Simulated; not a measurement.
# Lattice vibrations of TaC along high-symmetry lines

TaC (space group Fm3̄m, No. 225); a = 4.476 Å. The plot shows phonons computed with PBE by linear response on a 4 × 4 × 4 mesh of wavevectors (a plane-wave cutoff of 420 eV and 12 × 12 × 12 k-points), at the computed lattice constants. The density of states beside it is slightly smoothed.

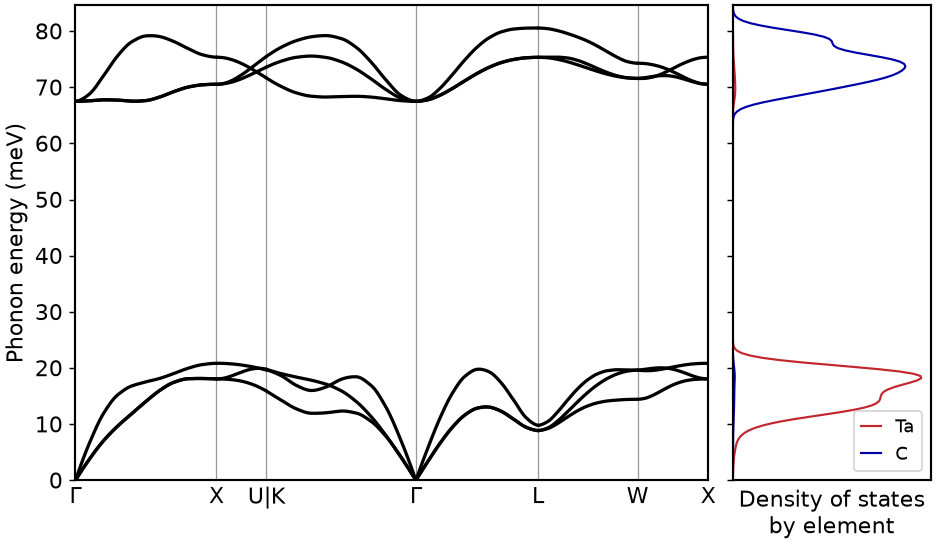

Between 20.8 and 67.5 meV there are no modes; this gap parts the acoustic from the optical branches. Under the gap Ta carries nearly 100 % of the kinetic energy, over it C carries nearly 100 %. Half of the modes lie below 20.8 meV. Along Γ–X, for example, the two lowest branches coincide: they are the transverse acoustic pair, which reaches 18.1 meV at X. With these modes the heat capacity at 300 K is 75 % of the Dulong–Petit value.

```
point                   frequencies (meV)
    Γ                 0.0 (3×), 67.5 (3×)
    X    18.1 (2×), 20.8, 70.5 (2×), 75.4
 U, K  15.9, 19.7, 19.8, 71.7, 73.6, 75.5
    L      8.9 (2×), 9.8, 75.3 (2×), 80.6
    W    14.4, 19.6 (2×), 71.6 (2×), 74.3
```

Run time: 7.3 min on 4 threads of Intel Xeon Platinum 8259CL at 2.50GHz (Skylake/Cascade Lake), shared host (DFPT phonons and electron-phonon coupling, PBE, TaC, 2 atoms, k-mesh 12×12×12, cutoff 420 eV, q-mesh 4×4×4, dense mesh 20×20×20).
